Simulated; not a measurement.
# B₂H (doublet): correlated methods under varied settings at distance B1–B2 = 1.871 Å

Aim: run B₂H (doublet) at one geometry under a spread of methods and options, and see what each costs and gives.

Program: an electronic-structure code, Gaussian basis. Level of theory: the settings change from run to run. These are calculated values, not measurements.

13 further runs of the same task are left out: 10 that didn't finish, 3 set aside as unsound or not needed.

## Step 1: The geometry

The geometry derives from a PBE0/def2-TZVP stationary point (not a proven minimum). One bond is set to the value named and the two fragments are kept rigid.

3 atoms, charge 0, spin multiplicity 2.

Atoms are counted from 1 here; the program's logs count them from 0.

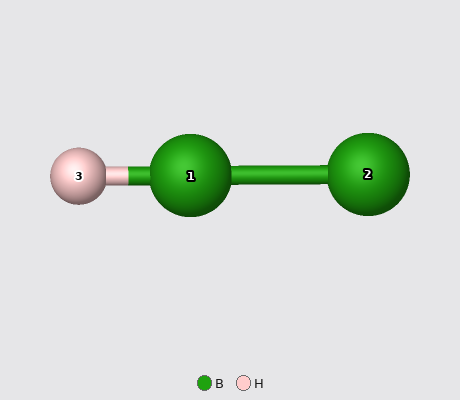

The structure; boron green, hydrogen pink; atoms are numbered from 1 in the order of the file.

## Step 2: NEVPT2(7,6)/STO-3G

in.yaml

```yaml
crystal:
  periodic: [false, false, false]
  atoms:
    - {symbol: B, position_ang: [0.000000, 0.000000, 0.231185]}
    - {symbol: B, position_ang: [0.000000, 0.000000, -1.639815]}
    - {symbol: H, position_ang: [0.000000, 0.000000, 1.408629]}
basis:
  gaussian: {orbitals: STO-3G}
magnetization: {spin_polarized: false, initial_magnetization: 1}
correlation: {method: sc_nevpt2, electrons: valence, active_space: {window: {electrons: 7, orbitals: 6}}}
accuracy: high
output: {forces: true}
```

Command:

```console
$ dft run in.yaml --threads 1 --pin off --events-out ev --progress --plain --max-ram 2393MiB
```

Log (excerpt; [...] marks lines left out):

```text
Functional definition: HF
  name "HF"
  cite "Fock, Z. Phys. 61, 126 (1930) doi:10.1007/BF01340294"
  parent pbe
[...]
167 factors; integrals over basis functions are off by at most 1.4e-8 eV
[...]
mean field -1333.48040690 eV, -49.0045010882 hartree, gradient 3.0e-8 eV, S^2 0.750000; 10 other end points of the search recorded, 0 dependent functions left out
reference -1333.48040690 eV, -49.0045010882 hartree; 6, 5 occupied and 5, 6 virtual orbitals, 167 factors
state -1334.85536349 eV, -49.0550298109 hartree
state -1334.85536349 eV, -49.0550298109 hartree; corrected -1335.38584551 eV, -49.0745246653 hartree
state -1334.54813199 eV, -49.0437392616 hartree
state -1334.54813199 eV, -49.0437392616 hartree; corrected -1335.42515011 eV, -49.0759690828 hartree
state -1334.54813199 eV, -49.0437392616 hartree; corrected -1335.42515011 eV, -49.0759690828 hartree
the orbitals are reached from a further start. From the first start the search ends at -1334.85492904 eV, -49.0550138449 hartree
[...]
WARN: the results are in doubt because the forces break the atoms' symmetry
WARN: the results are in doubt because another end's mean lies 0.307 eV lower, and its corrected mean 0.039 eV higher
Total energy: -1335.42515011 eV, -49.0759690828 hartree
Atom 0 at     0.000000     0.000000     0.231185 Å, force    -0.684960     0.005333    -2.767612 eV/Å
Atom 1 at     0.000000     0.000000    -1.639815 Å, force     0.264562    -0.002060     2.988989 eV/Å
Atom 2 at     0.000000     0.000000     1.408629 Å, force     0.420398    -0.003273    -0.221376 eV/Å
Dipole moment:     0.033906    -0.000264     0.182001 e Å
In doubt: the forces break the atoms' symmetry
In doubt: another end's mean lies 0.307 eV lower, and its corrected mean 0.039 eV higher
```

Wall time 1.2 s (1 thread of Arm Neoverse V1, shared host).

From the report: 300 determinants; active occupations 2.00, 1.99, 1.86, 1.00, 0.08, 0.06. Mind the lines of doubt at the end of the log.

## Step 3: MP2 on UHF/cc-pVDZ

in.yaml

```yaml
crystal:
  periodic: [false, false, false]
  atoms:
    - {symbol: B, position_ang: [0.000000, 0.000000, 0.231185]}
    - {symbol: B, position_ang: [0.000000, 0.000000, -1.639815]}
    - {symbol: H, position_ang: [0.000000, 0.000000, 1.408629]}
basis:
  gaussian: {orbitals: cc-pVDZ}
magnetization: {spin_polarized: true, initial_magnetization: 1}
correlation: {method: mp2, electrons: all}
accuracy: high
scf: {lower_state_search: off}
output: {forces: true}
```

The command is unchanged.

Log (excerpt; [...] marks lines left out):

```text
Functional definition: HF
  name "HF"
  cite "Fock, Z. Phys. 61, 126 (1930) doi:10.1007/BF01340294"
  parent pbe
[...]
635 factors; integrals over basis functions are off by at most 2.7e-9 eV
[...]
mean field -1353.52016777 eV, -49.7409487168 hartree, gradient 2.3e-8 eV, S^2 1.456569; 2 other end points of the search recorded, 0 dependent functions left out
reference -1353.52016777 eV, -49.7409487168 hartree; 6, 5 occupied and 27, 28 virtual orbitals, 635 factors
second order -2.76326506 eV of doubles, -0.00000000 eV of singles
[...]
WARN: the results are in doubt because the forces break the atoms' symmetry
Total energy: -1356.28343283 eV, -49.8424968345 hartree
Atom 0 at     0.000000     0.000000     0.231185 Å, force     0.000020    -0.085558    -3.335709 eV/Å
Atom 1 at     0.000000     0.000000    -1.639815 Å, force    -0.000008     0.033046     2.829540 eV/Å
Atom 2 at     0.000000     0.000000     1.408629 Å, force    -0.000012     0.052512     0.506169 eV/Å
Dipole moment:    -0.000001     0.004023     0.434509 e Å
In doubt: the forces break the atoms' symmetry
Checks for a lower state left out: starts, cluster_reference, orbital_swaps, neighbouring_geometries, increment
```

Wall time 0.6 s (1 thread of Arm Neoverse V1, shared host).

From the report: ⟨S²⟩ of the determinant 1.457 (pure doublet: 0.75). The determinant is far from a pure spin state, so its energy mixes those of several spin states (harmless only where they are near-degenerate, as at dissociation). Mind the lines of doubt at the end of the log.

## Step 4: MP2 on ROHF/6-31++G**

in.yaml

```yaml
crystal:
  periodic: [false, false, false]
  atoms:
    - {symbol: B, position_ang: [0.000000, 0.000000, 0.231185]}
    - {symbol: B, position_ang: [0.000000, 0.000000, -1.639815]}
    - {symbol: H, position_ang: [0.000000, 0.000000, 1.408629]}
basis:
  gaussian: {orbitals: "6-31++G**"}
magnetization: {spin_polarized: false, initial_magnetization: 1}
correlation: {method: mp2, electrons: all}
```

Launched as before.

Log (excerpt; [...] marks lines left out):

```text
Functional definition: HF
  name "HF"
  cite "Fock, Z. Phys. 61, 126 (1930) doi:10.1007/BF01340294"
  parent pbe
[...]
387 factors; integrals over basis functions are off by at most 1.1e-3 eV
[...]
mean field -1352.99397108 eV, -49.7216113451 hartree, gradient 2.1e-6 eV, S^2 0.750000; 9 other end points of the search recorded, 0 dependent functions left out
[...]
unrestricted determinant -1353.40133493 eV, -49.7365816901 hartree, S^2 1.4380
reference -1352.99397108 eV, -49.7216113451 hartree; 6, 5 occupied and 38, 39 virtual orbitals, 387 factors
second order -3.33981230 eV of doubles, -0.03770566 eV of singles
Total energy: -1356.37148904 eV, -49.8457328407 hartree
```

It took 0.6 s on 1 thread of Arm Neoverse V1, shared host.

## Step 5: MRCISD+Q(relaxed)(3,3)/6-31G

in.yaml, as its differences from that of step 4:

```diff
@@ -7,4 +7,5 @@
 basis:
-  gaussian: {orbitals: "6-31++G**"}
+  gaussian: {orbitals: 6-31G}
 magnetization: {spin_polarized: false, initial_magnetization: 1}
-correlation: {method: mp2, electrons: all}
+correlation: {method: fic_mrcisd_q_relaxed, electrons: all, active_space: {window: {electrons: 3, orbitals: 3}}}
+scf: {lower_state_search: full}
```

Launched as before.

Log (excerpt; [...] marks lines left out):

```text
Functional definition: HF
  name "HF"
  cite "Fock, Z. Phys. 61, 126 (1930) doi:10.1007/BF01340294"
  parent pbe
[...]
284 factors; integrals over basis functions are off by at most 2.5e-4 eV
[...]
mean field -1352.43059183 eV, -49.7009075395 hartree, gradient 2.1e-6 eV, S^2 0.750000; 12 other end points of the search recorded, 0 dependent functions left out
reference -1352.43059183 eV, -49.7009075395 hartree; 6, 5 occupied and 14, 15 virtual orbitals, 284 factors
state -1352.94607743 eV, -49.7198512859 hartree
contracted CI cycle   1: correlation 0.00000000 eV, 0.0000000000 hartree, residual 1.05e1 eV
contracted CI cycle   2: correlation -2.17905113 eV, -0.0800786518 hartree, residual 2.41e0 eV
contracted CI cycle   3: correlation -2.32438055 eV, -0.0854194096 hartree, residual 1.03e0 eV
contracted CI cycle   4: correlation -2.34814625 eV, -0.0862927831 hartree, residual 4.28e-1 eV
[...]
contracted CI cycle   7: correlation -2.45563057 eV, -0.0902427590 hartree, residual 1.15e-1 eV
contracted CI cycle   8: correlation -2.45612659 eV, -0.0902609873 hartree, residual 7.90e-2 eV
contracted CI cycle   9: correlation -2.45633227 eV, -0.0902685461 hartree, residual 4.06e-2 eV
contracted CI cycle  10: correlation -2.45637613 eV, -0.0902701578 hartree, residual 1.75e-2 eV
contracted CI cycle  11: correlation -2.45638315 eV, -0.0902704159 hartree, residual 6.56e-3 eV
contracted CI cycle  12: correlation -2.45638418 eV, -0.0902704537 hartree, residual 2.49e-3 eV
contracted CI cycle  13: correlation -2.45638433 eV, -0.0902704592 hartree, residual 9.36e-4 eV
state -1352.81752687 eV, -49.7151271398 hartree; corrected -1355.52480506 eV, -49.8146177782 hartree
state -1352.81752687 eV, -49.7151271398 hartree; corrected -1355.52480506 eV, -49.8146177782 hartree
WARN: the results are in doubt because another end's mean lies 0.129 eV lower, and its corrected mean 0.032 eV higher
Total energy: -1355.52480506 eV, -49.8146177782 hartree
In doubt: another end's mean lies 0.129 eV lower, and its corrected mean 0.032 eV higher
```

Wall time 1 s (1 thread of Arm Neoverse V1, shared host).

From the report: 5 determinants; active occupations 1.97, 1.00, 0.03. Mind the lines of doubt at the end of the log.

## Step 6: MRCISD+Q(7,7)/6-31G

in.yaml, as its differences from that of step 5:

```diff
@@ -9,3 +9,3 @@
 magnetization: {spin_polarized: false, initial_magnetization: 1}
-correlation: {method: fic_mrcisd_q_relaxed, electrons: all, active_space: {window: {electrons: 3, orbitals: 3}}}
-scf: {lower_state_search: full}
+hamiltonian: {pseudopotentials: {relativity: scalar}}
+correlation: {method: fic_mrcisd_q, electrons: outside_noble_gas, active_space: {window: {electrons: 7, orbitals: 7}}}
```

Same command.

Log (excerpt; [...] marks lines left out):

```text
Functional definition: HF
  name "HF"
  cite "Fock, Z. Phys. 61, 126 (1930) doi:10.1007/BF01340294"
  parent pbe
[...]
284 factors; integrals over basis functions are off by at most 2.5e-4 eV
[...]
mean field -1352.78624182 eV, -49.7139774354 hartree, gradient 2.2e-6 eV, S^2 0.750000; 6 other end points of the search recorded, 0 dependent functions left out
reference -1352.78624182 eV, -49.7139774354 hartree; 6, 5 occupied and 14, 15 virtual orbitals, 284 factors
state -1354.35578975 eV, -49.7716572579 hartree
contracted CI cycle   1: correlation 0.00000000 eV, 0.0000000000 hartree, residual 7.84e0 eV
contracted CI cycle   2: correlation -1.28696883 eV, -0.0472952320 hartree, residual 1.87e0 eV
contracted CI cycle   3: correlation -1.37177163 eV, -0.0504116777 hartree, residual 5.92e-1 eV
contracted CI cycle   4: correlation -1.38189854 eV, -0.0507838346 hartree, residual 2.25e-1 eV
contracted CI cycle   5: correlation -1.38343012 eV, -0.0508401191 hartree, residual 9.27e-2 eV
contracted CI cycle   6: correlation -1.38366836 eV, -0.0508488743 hartree, residual 3.41e-2 eV
contracted CI cycle   7: correlation -1.38369926 eV, -0.0508500100 hartree, residual 1.29e-2 eV
contracted CI cycle   8: correlation -1.38370464 eV, -0.0508502077 hartree, residual 6.10e-3 eV
contracted CI cycle   9: correlation -1.38370577 eV, -0.0508502491 hartree, residual 2.24e-3 eV
contracted CI cycle  10: correlation -1.38370589 eV, -0.0508502536 hartree, residual 6.28e-4 eV
state -1354.35578975 eV, -49.7716572579 hartree; corrected -1355.79255176 eV, -49.8244572881 hartree
Total energy: -1355.79255176 eV, -49.8244572881 hartree
Relativity: scalar
```

Wall time 6 s (1 thread of Arm Neoverse V1, shared host).

From the report: 296 determinants; active occupations 2.00, 1.96, 1.87, 0.99, 0.08, 0.05, 0.04.

## Step 7: CISDT/6-31G

in.yaml

```yaml
crystal:
  periodic: [false, false, false]
  atoms:
    - {symbol: B, position_ang: [0.000000, 0.000000, 0.231185]}
    - {symbol: B, position_ang: [0.000000, 0.000000, -1.639815]}
    - {symbol: H, position_ang: [0.000000, 0.000000, 1.408629]}
basis:
  gaussian: {orbitals: 6-31G}
magnetization: {spin_polarized: false, initial_magnetization: 1}
correlation: {active_space: {ras: {orbitals: [5, 1, 14], electrons: 11, max_holes: 3, max_particles: 3}, fixed_orbitals: true}}
accuracy: high
output: {forces: true}
```

Same command.

Log (excerpt; [...] marks lines left out):

```text
Functional definition: HF
  name "HF"
  cite "Fock, Z. Phys. 61, 126 (1930) doi:10.1007/BF01340294"
  parent pbe
[...]
458 factors; integrals over basis functions are off by at most 2.7e-9 eV
[...]
mean field -1352.43059502 eV, -49.7009076565 hartree, gradient 7.7e-8 eV, S^2 0.750000; 6 other end points of the search recorded, 0 dependent functions left out
reference -1352.43059502 eV, -49.7009076565 hartree; 6, 5 occupied and 14, 15 virtual orbitals, 458 factors
state -1355.33334348 eV, -49.8075816951 hartree
[...]
Total energy: -1355.33334348 eV, -49.8075816951 hartree
Atom 0 at     0.000000     0.000000     0.231185 Å, force     0.000000    -0.000000    -1.818418 eV/Å
Atom 1 at     0.000000     0.000000    -1.639815 Å, force     0.000000     0.000000     1.187167 eV/Å
Atom 2 at     0.000000     0.000000     1.408629 Å, force    -0.000000    -0.000000     0.631251 eV/Å
Dipole moment:     0.000000    -0.000000     0.399067 e Å
```

Wall time 5.5 s (1 thread of Arm Neoverse V1, shared host).

From the report: 87,084 determinants.

## Step 8: HF/6-31G

in.yaml

```yaml
crystal:
  periodic: [false, false, false]
  atoms:
    - {symbol: B, position_ang: [0.000000, 0.000000, 0.231185]}
    - {symbol: B, position_ang: [0.000000, 0.000000, -1.639815]}
    - {symbol: H, position_ang: [0.000000, 0.000000, 1.408629]}
basis:
  gaussian: {orbitals: 6-31G, fitting: {mean_field: def2-universal-jkfit}}
magnetization: {spin_polarized: true, initial_magnetization: 1}
hamiltonian: {xc: hf}
output: {forces: true, orbitals: {seedname: orbitals}}
```

The command is unchanged.

Log (excerpt; [...] marks lines left out):

```text
Functional definition: HF
  name "HF"
  cite "Fock, Z. Phys. 61, 126 (1930) doi:10.1007/BF01340294"
  parent pbe
[...]
168 factors; integrals over basis functions are off by at most 3.9e-2 eV
[...]
mean field -1352.83560034 eV, -49.7157913275 hartree, gradient 2.3e-5 eV, S^2 1.436493; 9 other end points of the search recorded, 0 dependent functions left out
[...]
reference -1352.83560034 eV, -49.7157913275 hartree; 6, 5 occupied and 14, 15 virtual orbitals, 168 factors
WARN: the results are in doubt because the forces break the atoms' symmetry
Total energy: -1352.83560034 eV, -49.7157913275 hartree
Atom 0 at     0.000000     0.000000     0.231185 Å, force    -0.176681     0.000000    -2.898587 eV/Å
Atom 1 at     0.000000     0.000000    -1.639815 Å, force     0.068241    -0.000000     2.924728 eV/Å
Atom 2 at     0.000000     0.000000     1.408629 Å, force     0.108440     0.000000    -0.026142 eV/Å
Dipole moment:    -0.000603     0.000000     0.254938 e Å
In doubt: the forces break the atoms' symmetry
```

Run time: 0.24 s. Hardware: 1 thread of Arm Neoverse V1, shared host.

From the report: ⟨S²⟩ of the determinant 1.436 (pure doublet: 0.75). The determinant is far from a pure spin state, so its energy mixes those of several spin states (harmless only where they are near-degenerate, as at dissociation). Mind the lines of doubt at the end of the log.

## Step 9: CASSCF(7,7)/6-31G

in.yaml

```yaml
crystal:
  periodic: [false, false, false]
  atoms:
    - {symbol: B, position_ang: [0.000000, 0.000000, 0.231185]}
    - {symbol: B, position_ang: [0.000000, 0.000000, -1.639815]}
    - {symbol: H, position_ang: [0.000000, 0.000000, 1.408629]}
basis:
  gaussian: {orbitals: 6-31G, fitting: {mean_field: def2-universal-jkfit}}
magnetization: {spin_polarized: false, initial_magnetization: 1}
correlation: {active_space: {window: {electrons: 7, orbitals: 7}}}
```

Launched as before.

Log:

```text
Functional definition: HF
  name "HF"
  cite "Fock, Z. Phys. 61, 126 (1930) doi:10.1007/BF01340294"
  parent pbe
  exchange = exact_x
  correlation = 0
168 factors; integrals over basis functions are off by at most 3.9e-2 eV
mean field evaluation 1: about -1351.6732 eV, gradient 9.0e0 eV
mean field evaluation 2: about -1352.2418 eV, gradient 3.5e0 eV
mean field evaluation 4: about -1352.4159 eV, gradient 8.1e-1 eV
mean field evaluation 8: about -1342.6310 eV, gradient 2.9e1 eV
mean field evaluation 16: about -1345.7195 eV, gradient 2.1e1 eV
mean field evaluation 32: about -1348.9023 eV, gradient 1.7e1 eV
mean field evaluation 64: about -1351.1950 eV, gradient 2.0e-6 eV
mean field -1352.43062900 eV, -49.7009089053 hartree, gradient 1.3e-6 eV, S^2 0.750000; 6 other end points of the search recorded, 0 dependent functions left out
reference -1352.43062900 eV, -49.7009089053 hartree; 6, 5 occupied and 14, 15 virtual orbitals, 168 factors
state -1354.00241004 eV, -49.7586707933 hartree
Total energy: -1354.00241004 eV, -49.7586707933 hartree
```

Wall time 2.3 s (1 thread of Arm Neoverse V1, shared host).

From the report: 1,225 determinants; active occupations 2.00, 1.96, 1.88, 0.99, 0.08, 0.05, 0.04.

## Step 10: CCSDT(Q) on UHF/6-31G

in.yaml

```yaml
crystal:
  periodic: [false, false, false]
  atoms:
    - {symbol: B, position_ang: [0.000000, 0.000000, 0.231185]}
    - {symbol: B, position_ang: [0.000000, 0.000000, -1.639815]}
    - {symbol: H, position_ang: [0.000000, 0.000000, 1.408629]}
basis:
  gaussian: {orbitals: 6-31G, point_charges: [{charge: -0.50, position_ang: [2.914, 0.805, -0.670]}]}
magnetization: {spin_polarized: true, initial_magnetization: 1}
correlation: {method: ccsdt_q, electrons: all}
accuracy: high
```

The command is unchanged.

Log (excerpt; [...] marks lines left out):

```text
Functional definition: HF
  name "HF"
  cite "Fock, Z. Phys. 61, 126 (1930) doi:10.1007/BF01340294"
  parent pbe
[...]
458 factors; integrals over basis functions are off by at most 2.7e-9 eV
[...]
mean field -1353.01242958 eV, -49.7222896824 hartree, gradient 1.8e-8 eV, S^2 1.351502; 36 other end points of the search recorded, 0 dependent functions left out
determinant -1353.01242958 eV, -49.7222896824 hartree, with singles and doubles -1355.60826854 eV, -49.8176850044 hartree
determinant -1353.00909235 eV, -49.7221670413 hartree, with singles and doubles -1355.61017978 eV, -49.8177552415 hartree
determinant -1352.57196624 eV, -49.7061029530 hartree, with singles and doubles -1355.40195664 eV, -49.8101031820 hartree
determinant -1352.56408799 eV, -49.7058134327 hartree, with singles and doubles -1355.40203732 eV, -49.8101061471 hartree
[...]
determinant -1352.49837281 eV, -49.7033984445 hartree, with singles and doubles -1355.27849834 eV, -49.8055661731 hartree
determinant -1352.26754689 eV, -49.6949157484 hartree, with singles and doubles -1355.52681770 eV, -49.8146917415 hartree
determinant -1351.96452766 eV, -49.6837799971 hartree, with singles and doubles -1355.33076840 eV, -49.8074870624 hartree
determinant -1351.95745945 eV, -49.6835202450 hartree, with singles and doubles -1355.32860116 eV, -49.8074074180 hartree
determinant -1351.95060207 eV, -49.6832682409 hartree, with singles and doubles -1355.25342784 eV, -49.8046448495 hartree
reference -1353.00909235 eV, -49.7221670413 hartree; 6, 5 occupied and 14, 15 virtual orbitals, 458 factors
second order -1.74123823 eV of doubles, -0.00000000 eV of singles
cycle   1  -2.18482977 eV  change   -4.4e-1 eV  update   7.6e-2
[...]
cycle 103  -2.72873227 eV  change   2.0e-10 eV  update  3.7e-10
perturbative correction -0.00609676 eV, -0.0002240517 hartree
Total energy: -1355.74392138 eV, -49.8226701544 hartree
```

Run time: 17 s. Hardware: 1 thread of Arm Neoverse V1, shared host.

From the report: ⟨S²⟩ of the determinant 1.350 (pure doublet: 0.75); correlation -2.7348 eV; T1 0.120; largest double amplitude 0.14. The determinant is far from a pure spin state, so its energy mixes those of several spin states (harmless only where they are near-degenerate, as at dissociation).

## Step 11: All runs side by side

Where basis and cores are those of an earlier FCI/6-31G run (-1355.4478 eV), and the state is the same kind, the miss against it is given. † marks a result that the program doubts.

```csv
level,correlated,functions,energy (eV),from FCI (meV),time
"NEVPT2(7,6)/STO-3G †",valence,11,-1335.4252,,1.2 s
MP2 on UHF/cc-pVDZ †,all,33,-1356.2834,,0.6 s
MP2 on ROHF/6-31++G**,all,44,-1356.3715,,0.6 s
"MRCISD+Q(relaxed)(3,3)/6-31G †",all,20,-1355.5248,,1 s
"MRCISD+Q(7,7)/6-31G (relativity set)",outside noble gas,20,-1355.7926,,6 s
CISDT/6-31G,all,20,-1355.3333,,5.5 s
HF/6-31G †,,20,-1352.8356,2612.2,0.24 s
"CASSCF(7,7)/6-31G",,20,-1354.0024,1445.4,2.3 s
CCSDT(Q) on UHF/6-31G (beside a point charge),all,20,-1355.7439,,17 s
```

## Step 12: Summary of results

| quantity | value |
| --- | --- |
| runs | 9 |
| quickest | HF/6-31G †, 0.24 s |
| slowest | CCSDT(Q) on UHF/6-31G (beside a point charge), 17 s |

In words: Total energies in different bases, with other cores or another treatment of relativity can't be set against each other. CCSDT(Q) on UHF/6-31G (beside a point charge) took 71 times as long as HF/6-31G †; the jobs differ in more than the method. Hartree-Fock, CASSCF and CASCI lack dynamic correlation by design.
